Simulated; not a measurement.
Below: the absorbance of the free sheet against photon energy of SiS2 (model structure).

Level of theory: DFT, PBE, plane-wave PAW, default files, scalar-relativistic, independent-particle optical response without local fields. Run with response mesh 18×18×1, line width 0.3 eV, cutoff 420 eV, fixed occupations, geometry relaxed. Values taken over the cell's volume include its vacuum. Excitons and phonon-assisted transitions are missing, and so are local fields; PBE gaps are as a rule too small, which pulls the onset down and the polarisability up.

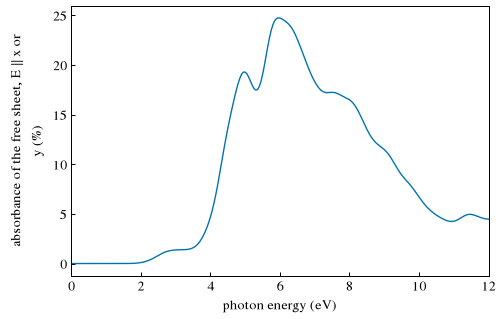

Absorbance of the free sheet, E ∥ x or y against photon energy.

**Question.** What are the main numbers here, and why do they look so?

The absorbance of the free sheet, E ∥ x or y has its highest peak at 5.95 eV. It passes 3 % of its top at 2.5 eV. Light drives vertical transitions, so the absorption sets in only above the least direct gap, 1.99 eV, apart from the broadening.

Run time: 5.4 s on 4 threads of Intel Xeon Platinum 8559C (Emerald Rapids), shared host (SCF and optical response, PBE, SiS2, 3 atoms, k-mesh 9×9×1, cutoff 420 eV, dense mesh 18×18×1).

[Hosts, paths, dates, database ids (printed as entryN), source tags and the programs' standing remarks are cut or masked in the printed files.]
